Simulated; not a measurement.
# CoSi: structure types compared, part 2 of 3

2 trial structures of CoSi are relaxed, then compared.

DFT PBE, scalar-relativistic, plane waves, PAW. The steps go on from the part before.

### 3 Full relaxation (candidate A)

The COD entry's cell or inner coordinates are ideal or old and differ from later refinements, so a difference from it is no clean test against experiment.

The input, input.yaml:

```yaml
crystal:
  lattice:
    - [4.438, 0.0, 0.0]
    - [0.0, 4.438, 0.0]
    - [0.0, 0.0, 4.438]
  atoms:
    - { symbol: Co, position: [0.14, 0.14, 0.14] }
    - { symbol: Co, position: [0.36, 0.86, 0.64] }
    - { symbol: Co, position: [0.64, 0.36, 0.86] }
    - { symbol: Co, position: [0.86, 0.64, 0.36] }
    - { symbol: Si, position: [0.843, 0.843, 0.843] }
    - { symbol: Si, position: [0.657, 0.157, 0.343] }
    - { symbol: Si, position: [0.343, 0.657, 0.157] }
    - { symbol: Si, position: [0.157, 0.343, 0.657] }
basis:
  ecutwfc: 420
kpoints:
  mp_grid: { grid: [8, 8, 8] }
hamiltonian:
  xc: pbe
scf:
  occupations: { method: gaussian, width: 0.1 }
output:
  forces: true
  stress: true
  eigenvalues: true
relax:
  adjacent_minimum: "off"
  f_tol: 0.01
  max_steps: 80
  cell: { stress_tol: 0.05 }
```

Run with:

```bash
$ dft run input.yaml --threads 1 --pin off --max-ram 2560MiB --backend cpu --events-out ev --progress --plain --runs-dir out
```

The program printed:

```text
Warning: RAYON_NUM_THREADS=1 ignored (pool sized by the plan → 1); use --threads N
Engine: dft, x86_64-unknown-linux-gnu
Pseudopotentials: kind: paw
Pseudopotential: Co, paw, valence charge 17, recommended cutoff 420 eV (normal), Co.paw
Pseudopotential: Si, paw, valence charge 4, recommended cutoff 420 eV (normal), Si.paw
Functional definition: PBE
  parameter kappa = 0.804
  parameter beta = 0.06672455060314922
  exchange = pbe_x(kappa = kappa, mu = beta*pi^2/3)
  correlation = pbe_c(beta = beta)
Crystal: 8 atoms, lattice volume = 87.410 Å³
Basis set: ecut = 420 eV, 1743 PW (Γ), exchange–correlation on 60×60×60 points (8 copies of the dense FFT grid, shifted against one another)
Bands: 51, of which v1, the nominal top of the filled ones, is band 42 counted from 1 (41 counted from 0)
Symmetry: 12 space group operations
Space group: P213 (ITA 198), of the structure as read, at distance tolerance 4.4e-5 Å
k-points: 45 of 512 (time reversal used)
Non-local potential: Co, projectors of the file, l = 0: 3, l = 1: 2, l = 2: 3, l = 3: 1
Non-local potential: Si, projectors of the file, l = 0: 2, l = 1: 2, l = 2: 2
PAW form: soft (Blöchl's): semilocal exchange-correlation on the pseudo side does not see the compensation charge
PAW one-centre angular grid: Co, 590 points (default); XC on 64 Gauss nodes
PAW one-centre angular grid: Si, 110 points (default); XC on 64 Gauss nodes
Initial density: superposition of atomic densities (neutral atoms: chi_scale 0, normalization atom), corrected by the library's trained network
Initial wavefunctions: pseudopotential atomic-orbital guess
Functional: x = pbe(κ = 0.804, μ = 0.2195149727645171), c = pbe(β = 0.06672455060314922)
SCF iter   1: F=—  HF=-23052.676184 eV  |F-HF|=—  |Δ(HF+E_count)|=         —  Δρ=7.40e-3  dr2=9.95e-3  ethr=1.77e-3  ⟨swp⟩=6.9  Hψ=8975  notcnv=0  defer=8
preconditioner: auto → Resta (q_TF=auto, 2.710 Å⁻¹)  ε∞=19.5  [insulator: Δε(μ)=0.136 eV  Ē_g=6.664 eV  σ=0.100 eV  W_gap=0.51  n_scr=26 (ndim 8)  ℏωp=28.6 eV  f_vac=0.000  D(μ)=1.32/eV (n_scr^D=6)  ε∞_Penn≈19.5]
SCF iter   2: F=—  HF=-23052.672615 eV  |F-HF|=—  |Δ(HF+E_count)|=   3.57e-3  Δρ=3.09e-3  dr2=2.32e-3  ethr=1.18e-5  ⟨swp⟩=2.0  Hψ=3657  notcnv=0  defer=10
SCF iter   3: F=—  HF=-23052.672279 eV  |F-HF|=—  |Δ(HF+E_count)|=   3.36e-4  Δρ=8.53e-4  dr2=2.65e-4  ethr=2.76e-6  ⟨swp⟩=2.2  Hψ=3167  notcnv=0  defer=10
SCF iter   4: F=—  HF=-23052.672296 eV  |F-HF|=—  |Δ(HF+E_count)|=   1.68e-5  Δρ=2.86e-4  dr2=3.18e-5  ethr=3.16e-7  ⟨swp⟩=2.1  Hψ=2961  notcnv=0  defer=10
SCF iter   5: F=—  HF=-23052.672216 eV  |F-HF|=—  |Δ(HF+E_count)|=   7.99e-5  Δρ=4.32e-5  dr2=1.20e-6  ethr=3.79e-8  ⟨swp⟩=2.2  Hψ=3013  notcnv=0  defer=10
SCF iter   6: F=-23052.672216 eV  HF=-23052.672216 eV  |F-HF|=3.38e-8  |Δ(HF+E_count)|=   1.81e-7  Δρ=1.10e-5  dr2=8.02e-8  ethr=1.19e-10  ⟨swp⟩=7.8  Hψ=10837  notcnv=0
SCF 1 converged in 6 iterations: F = -23052.672216 eV  dr2 = 8.02e-8
relax step   1: F+E_penalty+E_count = -23052.67221601 eV  Δ(F+E_penalty+E_count) = +0.000e0 eV  max|allowed force component| = 1.522e-1 eV/Å  Δτ_max = 0.0000 Å  P = -0.286 GPa  Ω = 87.410 Å³  (6 SCF iters, dr2 threshold 1.00e-7 eV, accepted)
Crystal: 8 atoms, lattice volume = 87.270 Å³
Initial density: handed on by an earlier stage of this run
Initial wavefunctions: those handed on with the density
iter 1 solved again at ethr=1.51e-6 eV; its pass at ethr=3.10e-3 eV (dr2=1.27e-3 eV) is discarded
SCF iter   1: F=—  HF=-23052.680553 eV  |F-HF|=—  |Δ(HF+E_count)|=         —  Δρ=1.24e-3  dr2=1.20e-3  ethr=1.51e-6  ⟨swp⟩=2.0  Hψ=8750  notcnv=0
preconditioner: auto → Resta (q_TF=auto, 2.711 Å⁻¹)  ε∞=19.5  [insulator: Δε(μ)=0.137 eV  Ē_g=6.672 eV  σ=0.100 eV  W_gap=0.56  n_scr=26 (ndim 8)  ℏωp=28.7 eV  f_vac=0.000  D(μ)=1.41/eV (n_scr^D=6)  ε∞_Penn≈19.5]
SCF iter   2: F=—  HF=-23052.680282 eV  |F-HF|=—  |Δ(HF+E_count)|=   2.71e-4  Δρ=7.06e-4  dr2=4.49e-4  ethr=1.43e-6  ⟨swp⟩=1.0  Hψ=2295  notcnv=0
SCF iter   3: F=—  HF=-23052.680050 eV  |F-HF|=—  |Δ(HF+E_count)|=   2.32e-4  Δρ=7.53e-5  dr2=4.33e-6  ethr=5.34e-7  ⟨swp⟩=2.0  Hψ=3246  notcnv=0
SCF iter   4: F=—  HF=-23052.680049 eV  |F-HF|=—  |Δ(HF+E_count)|=   7.12e-7  Δρ=4.14e-5  dr2=8.52e-7  ethr=5.16e-9  ⟨swp⟩=2.1  Hψ=3746  notcnv=0
iter 5 did not close the SCF: its close was put off for the readings that it lacked (scf_convergence_deferred on its scf_iter line)
SCF iter   5: F=-23052.680049 eV  HF=-23052.680049 eV  |F-HF|=2.18e-8  |Δ(HF+E_count)|=   5.17e-8  Δρ=9.32e-6  dr2=4.33e-8  ethr=1.01e-9  ⟨swp⟩=2.3  Hψ=3390  notcnv=0
SCF iter   6: F=-23052.680049 eV  HF=-23052.680049 eV  |F-HF|=2.88e-9  |Δ(HF+E_count)|=   6.54e-9  Δρ=2.78e-6  dr2=5.10e-9  ethr=5.15e-11  ⟨swp⟩=1.8  Hψ=6463  notcnv=0
SCF 2 converged in 6 iterations: F = -23052.680049 eV  dr2 = 5.10e-9
relax step   2: F+E_penalty+E_count = -23052.68004917 eV  Δ(F+E_penalty+E_count) = -7.833e-3 eV  max|allowed force component| = 1.224e-1 eV/Å  Δτ_max = 0.0079 Å  P = -0.119 GPa  Ω = 87.270 Å³  energy of the carried Pulay correction = +8.535e-5 eV  (6 SCF iters, dr2 threshold 8.00e-7 eV, accepted)
Crystal: 8 atoms, lattice volume = 87.059 Å³
iter 1 solved again at ethr=3.01e-5 eV; its pass at ethr=3.10e-3 eV (dr2=2.53e-2 eV) is discarded
SCF iter   1: F=—  HF=-23052.702094 eV  |F-HF|=—  |Δ(HF+E_count)|=         —  Δρ=5.54e-3  dr2=2.57e-2  ethr=3.01e-5  ⟨swp⟩=1.7  Hψ=9315  notcnv=0
preconditioner: auto → Resta (q_TF=auto, 2.712 Å⁻¹)  ε∞=19.5  [insulator: Δε(μ)=0.139 eV  Ē_g=6.671 eV  σ=0.100 eV  W_gap=0.55  n_scr=26 (ndim 8)  ℏωp=28.7 eV  f_vac=0.000  D(μ)=1.34/eV (n_scr^D=6)  ε∞_Penn≈19.5]
SCF iter   2: F=—  HF=-23052.696082 eV  |F-HF|=—  |Δ(HF+E_count)|=   6.01e-3  Δρ=3.18e-3  dr2=9.65e-3  ethr=3.01e-5  ⟨swp⟩=1.0  Hψ=2295  notcnv=0
SCF iter   3: F=—  HF=-23052.692466 eV  |F-HF|=—  |Δ(HF+E_count)|=   3.62e-3  Δρ=3.65e-4  dr2=9.92e-5  ethr=1.15e-5  ⟨swp⟩=2.0  Hψ=3290  notcnv=0
SCF iter   4: F=—  HF=-23052.692717 eV  |F-HF|=—  |Δ(HF+E_count)|=   2.51e-4  Δρ=1.88e-4  dr2=1.68e-5  ethr=1.18e-7  ⟨swp⟩=2.0  Hψ=3498  notcnv=0
SCF iter   5: F=—  HF=-23052.692716 eV  |F-HF|=—  |Δ(HF+E_count)|=   1.11e-6  Δρ=3.90e-5  dr2=8.52e-7  ethr=1.99e-8  ⟨swp⟩=2.2  Hψ=3248  notcnv=0
SCF iter   6: F=-23052.692716 eV  HF=-23052.692716 eV  |F-HF|=3.91e-8  |Δ(HF+E_count)|=   1.67e-7  Δρ=1.10e-5  dr2=8.25e-8  ethr=9.52e-10  ⟨swp⟩=6.3  Hψ=9167  notcnv=0
SCF 3 converged in 6 iterations: F = -23052.692716 eV  dr2 = 8.25e-8
relax step   3: F+E_penalty+E_count = -23052.69271566 eV  Δ(F+E_penalty+E_count) = -1.267e-2 eV  max|allowed force component| = 2.922e-2 eV/Å  Δτ_max = 0.0349 Å  P = -0.309 GPa  Ω = 87.059 Å³  energy of the carried Pulay correction = +2.150e-4 eV  (6 SCF iters, dr2 threshold 8.00e-7 eV, accepted)
Crystal: 8 atoms, lattice volume = 86.880 Å³
iter 1 solved again at ethr=6.75e-7 eV; its pass at ethr=3.10e-3 eV (dr2=5.67e-4 eV) is discarded
SCF iter   1: F=—  HF=-23052.693394 eV  |F-HF|=—  |Δ(HF+E_count)|=         —  Δρ=7.85e-4  dr2=5.63e-4  ethr=6.75e-7  ⟨swp⟩=2.0  Hψ=9772  notcnv=0
preconditioner: auto → Resta (q_TF=auto, 2.713 Å⁻¹)  ε∞=19.4  [insulator: Δε(μ)=0.139 eV  Ē_g=6.691 eV  σ=0.100 eV  W_gap=0.56  n_scr=26 (ndim 8)  ℏωp=28.7 eV  f_vac=0.000  D(μ)=1.35/eV (n_scr^D=6)  ε∞_Penn≈19.4]
SCF iter   2: F=—  HF=-23052.693278 eV  |F-HF|=—  |Δ(HF+E_count)|=   1.16e-4  Δρ=4.53e-4  dr2=2.23e-4  ethr=6.70e-7  ⟨swp⟩=1.0  Hψ=2295  notcnv=0
SCF iter   3: F=—  HF=-23052.693425 eV  |F-HF|=—  |Δ(HF+E_count)|=   1.46e-4  Δρ=6.65e-5  dr2=3.11e-6  ethr=2.65e-7  ⟨swp⟩=2.0  Hψ=3281  notcnv=0
SCF iter   4: F=—  HF=-23052.693424 eV  |F-HF|=—  |Δ(HF+E_count)|=   9.99e-7  Δρ=2.37e-5  dr2=3.64e-7  ethr=3.71e-9  ⟨swp⟩=2.0  Hψ=3470  notcnv=0
iter 5 did not close the SCF: its close was put off for the readings that it lacked (scf_convergence_deferred on its scf_iter line)
SCF iter   5: F=-23052.693424 eV  HF=-23052.693424 eV  |F-HF|=4.75e-8  |Δ(HF+E_count)|=   8.55e-9  Δρ=1.23e-5  dr2=8.06e-8  ethr=4.33e-10  ⟨swp⟩=2.8  Hψ=3949  notcnv=0
SCF iter   6: F=-23052.693424 eV  HF=-23052.693424 eV  |F-HF|=5.28e-9  |Δ(HF+E_count)|=   9.72e-9  Δρ=3.64e-6  dr2=5.60e-9  ethr=9.60e-11  ⟨swp⟩=2.1  Hψ=6725  notcnv=0
SCF 4 converged in 6 iterations: F = -23052.693424 eV  dr2 = 5.60e-9
relax step   4: F+E_penalty+E_count = -23052.69342379 eV  Δ(F+E_penalty+E_count) = -7.081e-4 eV  max|allowed force component| = 1.186e-2 eV/Å  Δτ_max = 0.0054 Å  P = +0.267 GPa  Ω = 86.880 Å³  energy of the carried Pulay correction = +3.249e-4 eV  (6 SCF iters, dr2 threshold 2.39e-7 eV, accepted)
Crystal: 8 atoms, lattice volume = 86.988 Å³
iter 1 solved again at ethr=1.95e-8 eV; its pass at ethr=3.10e-3 eV (dr2=1.63e-5 eV) is discarded
SCF iter   1: F=—  HF=-23052.693252 eV  |F-HF|=—  |Δ(HF+E_count)|=         —  Δρ=1.84e-4  dr2=1.96e-5  ethr=1.95e-8  ⟨swp⟩=2.0  Hψ=9603  notcnv=0
preconditioner: auto → Resta (q_TF=auto, 2.712 Å⁻¹)  ε∞=19.5  [insulator: Δε(μ)=0.139 eV  Ē_g=6.681 eV  σ=0.100 eV  W_gap=0.56  n_scr=26 (ndim 8)  ℏωp=28.7 eV  f_vac=0.000  D(μ)=1.35/eV (n_scr^D=6)  ε∞_Penn≈19.5]
SCF iter   2: F=—  HF=-23052.693496 eV  |F-HF|=—  |Δ(HF+E_count)|=   2.44e-4  Δρ=6.86e-5  dr2=3.79e-6  ethr=1.95e-8  ⟨swp⟩=3.0  Hψ=3635  notcnv=0
SCF iter   3: F=—  HF=-23052.693495 eV  |F-HF|=—  |Δ(HF+E_count)|=   1.16e-6  Δρ=2.26e-5  dr2=5.48e-7  ethr=4.51e-9  ⟨swp⟩=2.1  Hψ=3043  notcnv=0
iter 4 did not close the SCF: its close was put off for the readings that it lacked (scf_convergence_deferred on its scf_iter line)
SCF iter   4: F=-23052.693495 eV  HF=-23052.693495 eV  |F-HF|=9.40e-8  |Δ(HF+E_count)|=   1.76e-7  Δρ=1.08e-5  dr2=8.53e-8  ethr=6.53e-10  ⟨swp⟩=2.0  Hψ=3402  notcnv=0
iter 5 did not close the SCF: its close was put off for the readings that it lacked (scf_convergence_deferred on its scf_iter line)
SCF iter   5: F=-23052.693495 eV  HF=-23052.693495 eV  |F-HF|=4.18e-10  |Δ(HF+E_count)|=   6.46e-9  Δρ=2.33e-6  dr2=2.13e-9  ethr=1.02e-10  ⟨swp⟩=2.0  Hψ=2957  notcnv=0
SCF iter   6: F=-23052.693495 eV  HF=-23052.693495 eV  |F-HF|=1.13e-10  |Δ(HF+E_count)|=  6.88e-10  Δρ=6.79e-7  dr2=1.26e-10  ethr=2.53e-12  ⟨swp⟩=1.2  Hψ=6629  notcnv=0
SCF 5 converged in 6 iterations: F = -23052.693495 eV  dr2 = 1.26e-10
relax step   5: F+E_penalty+E_count = -23052.69349503 eV  Δ(F+E_penalty+E_count) = -7.125e-5 eV  max|allowed force component| = 1.010e-3 eV/Å  Δτ_max = 0.0013 Å  P = -0.026 GPa  Ω = 86.988 Å³  energy of the carried Pulay correction = +2.584e-4 eV  (6 SCF iters, dr2 threshold 1.78e-7 eV, accepted)
Initial wavefunctions: pseudopotential atomic-orbital guess (no wavefunctions were taken with the density)
iter 1 solved again at ethr=1.35e-6 eV; its pass at ethr=3.10e-3 eV (dr2=1.13e-3 eV) is discarded
SCF iter   1: F=—  HF=-23052.692985 eV  |F-HF|=—  |Δ(HF+E_count)|=         —  Δρ=1.93e-5  dr2=4.60e-8  ethr=1.35e-6  ⟨swp⟩=3.0  Hψ=13956  notcnv=0
eigensolver tolerance schedule: the retry pair's looser diagonalisation over-reported the residual by 24676.37 of it (diagonalisation noise at an unbounded share of the residual, at the tolerance the schedule requests for it); recorded, not acted on — ethr = c·dr2/N_el stays at c = 1.0e-1
preconditioner: auto → Resta (q_TF=auto, 2.712 Å⁻¹)  ε∞=19.5  [insulator: Δε(μ)=0.139 eV  Ē_g=6.682 eV  σ=0.100 eV  W_gap=0.56  n_scr=26 (ndim 8)  ℏωp=28.7 eV  f_vac=0.000  D(μ)=1.35/eV (n_scr^D=6)  ε∞_Penn≈19.5]
SCF iter   2: F=—  HF=-23052.693258 eV  |F-HF|=—  |Δ(HF+E_count)|=   2.73e-4  Δρ=1.77e-5  dr2=8.56e-8  ethr=5.47e-11  ⟨swp⟩=3.0  Hψ=5268  notcnv=0
SCF iter   3: F=—  HF=-23052.693258 eV  |F-HF|=—  |Δ(HF+E_count)|=   9.28e-9  Δρ=3.77e-6  dr2=4.48e-9  ethr=5.47e-11  ⟨swp⟩=2.0  Hψ=4149  notcnv=0
SCF iter   4: F=—  HF=-23052.693258 eV  |F-HF|=—  |Δ(HF+E_count)|=   2.02e-9  Δρ=2.22e-7  dr2=2.00e-11  ethr=5.34e-12  ⟨swp⟩=2.0  Hψ=3156  notcnv=0
iter 5 did not close the SCF: its close was put off for the readings that it lacked (scf_convergence_deferred on its scf_iter line)
SCF iter   5: F=-23052.693258 eV  HF=-23052.693258 eV  |F-HF|=0.00e0  |Δ(HF+E_count)|=  1.13e-10  Δρ=1.84e-7  dr2=2.26e-11  ethr=1.00e-12  ⟨swp⟩=1.0  Hψ=2295  notcnv=0
SCF iter   6: F=-23052.693258 eV  HF=-23052.693258 eV  |F-HF|=7.28e-12  |Δ(HF+E_count)|=  7.28e-12  Δρ=4.15e-8  dr2=1.24e-12  ethr=1.00e-12  ⟨swp⟩=2.4  Hψ=6815  notcnv=0
SCF 6 converged in 6 iterations: F = -23052.693258 eV  dr2 = 1.24e-12
relax step   6: F+E_penalty+E_count = -23052.69325778 eV  Δ(F+E_penalty+E_count) = +2.373e-4 eV  max|allowed force component| = 1.010e-3 eV/Å  Δτ_max = 0.0000 Å  P = -0.032 GPa  Ω = 86.988 Å³  stress off target by 3.17e-2 GPa  SCF on the basis re-selected at this cell (its energy is not comparable with the rows above)  (6 SCF iters)
basis re-selected at this cell: Δ(F+E_penalty+E_count) = +2.373e-4 eV, ΔP = -0.005 GPa vs the last step (what re-selecting the basis moved, of the pressure what is left beyond the Pulay correction that the steps carried, after the strain that the cell walked since its last selection, with what the two solves' SCF thresholds leave and, on support functions, any second-order correction that the steps lacked; it is no measure of the basis error at this ecutwfc). This SCF's stress stands 3.17e-2 GPa from its target on what of the cell is left free (relax.cell.stress_tol is 5.00e-2 GPa) and its largest allowed force component is 1.01e-3 eV/Å (relax.f_tol is 1.00e-2 eV/Å): within both
SCF converged after 6 iterations
Free energy (F): -23052.693258 eV
Harris-Foulkes:  -23052.693258 eV  (|F-HF|=7.28e-12)
Internal energy: -23052.686485 eV  (E = F + TS)
E sigma→0 (E₀):  -23052.689871 eV
Entropy (-TS):   -0.006773 eV (-0.847 meV/atom)
Fermi energy:    16.707476 eV
--- Per-component energies (eV) ---
  E_band       = -946.188320
  E_kinetic    = 2010.700539
  E_local      = -14209.065703  (includes V_loc(G=0)·N_el)
  E_nonlocal   = 1921.067408
  E_hartree    = 6167.410996
  E_xc         = -869.673792
  E_vxc        = -1025.575798  (∫ρ·V_xc dr)
  E_paw        = -8118.544781  (= ΣΔE_a)
  E_vpaw       = -1978.137232  (= ΣTr[D̂ρ^β])
  E_aug_tail   = 0.000354  (compensation charges beyond the density's cutoff)
  E_ewald      = -9954.581506
  E_smearing   = -0.006773  (= −TS)
  E_closure    = -0.000000  (closes the sum)
  Σ components = -23052.693258   (vs F -23052.693258, Δ=0.00e0)
--- Forces (eV/Å), atoms counted from 1 ---
  atom   1  Co    -0.00034239    -0.00034239    -0.00034239
  atom   2  Co     0.00034239     0.00034239    -0.00034239
  atom   3  Co    -0.00034239     0.00034239     0.00034239
  atom   4  Co     0.00034239    -0.00034239     0.00034239
  atom   5  Si     0.00101012     0.00101012     0.00101012
  atom   6  Si    -0.00101012    -0.00101012     0.00101012
  atom   7  Si     0.00101012    -0.00101012    -0.00101012
  atom   8  Si    -0.00101012     0.00101012    -0.00101012
  max |Σ_I F_I| component: 8.78e-17 eV/Å
--- Stress (GPa, compression-positive) ---
       -0.031663      -0.000000       0.000000
       -0.000000      -0.031663      -0.000000
        0.000000      -0.000000      -0.031663
  P = ⅓ Tr σ = -0.0317 GPa (-0.317 kbar)
--- Band table (eV; the first three rows and the last of 45) ---
  k-point 0: bands = ["-78.1341", "-78.1224", "-78.1224", "-78.1224", "-41.5135", "-41.5135", "-41.5135", "-41.4724", "-41.4454", "-41.4454", "-41.4454", "-41.4088", "-41.4088", "-41.3934", "-41.3934", "-41.3934", "2.9788", "8.4855", "8.4855", "8.4855", "11.1713", "11.1713", "11.1713", "12.9099", "12.9099", "12.9099", "13.5636", "13.6034", "13.6034", "13.9573", "13.9573", "13.9573", "14.3805", "14.3805", "14.3805", "15.7786", "15.7786", "15.7786", "15.9127", "15.9127", "16.6868", "16.6868", "16.6868", "19.1885", "19.1885", "19.1885", "19.6010", "19.6010", "20.2563", "20.2563", "20.2563"]
  k-point 1: bands = ["-78.1337", "-78.1237", "-78.1223", "-78.1215", "-41.5173", "-41.5141", "-41.5084", "-41.4735", "-41.4513", "-41.4468", "-41.4379", "-41.4084", "-41.4073", "-41.3949", "-41.3945", "-41.3926", "3.0955", "7.6914", "8.5598", "9.0545", "10.7376", "11.2414", "11.7649", "12.3110", "12.6549", "13.4453", "13.4705", "13.6267", "13.7883", "13.9178", "13.9580", "13.9686", "14.2927", "14.3623", "14.5905", "15.6512", "15.6687", "15.8848", "15.9171", "15.9442", "16.5027", "16.6406", "16.9821", "18.6976", "18.8406", "19.1388", "19.2265", "19.8679", "20.4366", "20.4687", "20.6705"]
  k-point 2: bands = ["-78.1327", "-78.1254", "-78.1220", "-78.1211", "-41.5194", "-41.5155", "-41.5021", "-41.4769", "-41.4552", "-41.4501", "-41.4294", "-41.4076", "-41.4038", "-41.3976", "-41.3968", "-41.3927", "3.4421", "6.7075", "8.7769", "9.5060", "10.5446", "11.3959", "11.7082", "12.2100", "12.4204", "13.1295", "13.6867", "13.6989", "13.8938", "13.9770", "14.0162", "14.0713", "14.2765", "14.4077", "14.7313", "15.3814", "15.6144", "15.8085", "15.9345", "16.0330", "16.3776", "16.5096", "17.4281", "18.3627", "18.3810", "18.6071", "19.1018", "20.1961", "20.6743", "20.7230", "21.3450"]
  k-point 44: bands = ["-78.1253", "-78.1253", "-78.1253", "-78.1253", "-41.5069", "-41.5069", "-41.5069", "-41.5069", "-41.4376", "-41.4376", "-41.4376", "-41.4376", "-41.3927", "-41.3927", "-41.3927", "-41.3927", "7.2289", "7.2289", "7.2289", "7.2289", "9.7155", "9.7155", "9.7155", "9.7155", "13.6551", "13.6551", "13.6551", "13.6551", "13.8653", "13.8653", "13.8653", "13.8653", "15.3584", "15.3584", "15.3584", "15.3584", "15.4692", "15.4692", "15.4692", "15.4692", "16.4725", "16.4725", "16.4725", "16.4725", "22.0735", "22.0735", "22.0735", "22.0735", "22.4485", "22.4485", "22.4485"]
--- Relaxed structure (5 steps of the walk, 5 accepted, 1 SCFs on fresh bases) ---
  F+E_penalty+E_count = -23052.69325778 eV   max|allowed force component| = 1.010e-3 eV/Å   (the final SCF, on the basis selected at the relaxed cell)
  cell:  # Å, volume = 86.9880 Å³
    - [4.430843498589756, 1.3160521286646111e-33, 3.498772732303478e-33]
    - [1.2197556314452493e-33, 4.430843498589756, 2.8086478355647186e-35]
    - [3.498772732303478e-33, 2.8086478355647186e-35, 4.430843498589756]
  atoms:
    - { symbol: Co, position: [0.14502048684911412, 0.14502048684911412, 0.14502048684911412] }
    - { symbol: Co, position: [0.35497951315088594, 0.854979513150886, 0.6450204868491142] }
    - { symbol: Co, position: [0.6450204868491142, 0.35497951315088594, 0.854979513150886] }
    - { symbol: Co, position: [0.854979513150886, 0.6450204868491142, 0.35497951315088594] }
    - { symbol: Si, position: [0.8431592499546913, 0.8431592499546913, 0.8431592499546913] }
    - { symbol: Si, position: [0.656840750045309, 0.15684075004530876, 0.3431592499546914] }
    - { symbol: Si, position: [0.3431592499546914, 0.656840750045309, 0.15684075004530876] }
    - { symbol: Si, position: [0.15684075004530876, 0.3431592499546914, 0.656840750045309] }
```

It took 2.3 min on 1 thread of Intel Xeon Platinum 8259CL at 2.50GHz (Skylake/Cascade Lake), shared host; peak memory 0.46 GiB.

Step by step:

```csv
step,E - E(step 1) (eV/cell),largest force component (eV/Å),pressure (GPa),volume (Å³)
1,0.0000,0.1522,-0.29,87.41
2,-0.0078,0.1224,-0.12,87.27
3,-0.0205,0.0292,-0.31,87.06
4,-0.0212,0.0119,0.27,86.88
5,-0.0213,0.0010,-0.03,86.99
6,-0.0210,0.0010,-0.03,86.99
```

Step 1 is the start. Step 6 repeats the geometry before it on a plane-wave basis chosen anew for that cell, so its energy need not be comparable with the rows above.

|  | before | after | change |
| --- | --- | --- | --- |
| a (Å) | 4.438 | 4.431 | -0.2 % |
| b (Å) | 4.438 | 4.431 | -0.2 % |
| c (Å) | 4.438 | 4.431 | -0.2 % |
| volume (Å³/atom) | 10.93 | 10.87 | -0.5 % |
| shortest distance (Å) | 2.283 | 2.317 | +1.5 % |
| space group (0.01 Å) | P2_13 | P2_13 | same |

Forces and stress were held to the start's 12 operations: a distortion of lower symmetry was not tested.

### 4 Candidate B: structure listed in a database for this formula (Pm-3m, No. 221)

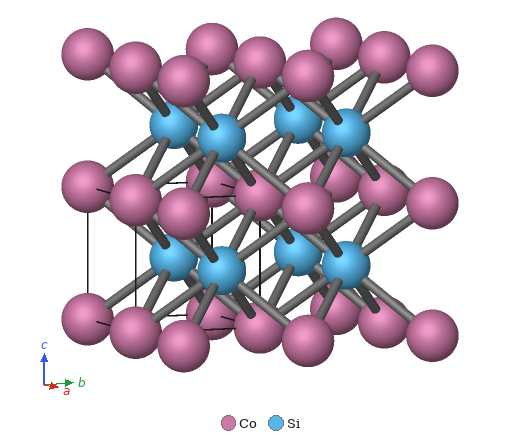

The start of candidate B, seen slightly off an axis (cobalt pink, silicon blue); 2×2×2 cells, with atoms on the faces drawn twice.

```cif
data_structure
_symmetry_space_group_name_H-M 'Pm-3m'
_symmetry_Int_Tables_number 221
_cell_length_a 2.7813
_cell_length_b 2.7813
_cell_length_c 2.7813
_cell_angle_alpha 90.000
_cell_angle_beta 90.000
_cell_angle_gamma 90.000
_cell_volume 21.52
loop_
_atom_site_label
_atom_site_type_symbol
_atom_site_symmetry_multiplicity
_atom_site_Wyckoff_symbol
_atom_site_fract_x
_atom_site_fract_y
_atom_site_fract_z
_atom_site_occupancy
Co1 Co 1 a 0.00000 0.00000 0.00000 1
Si1 Si 1 b 0.50000 0.50000 0.50000 1
```

(Part 2 of 3 ends here.)
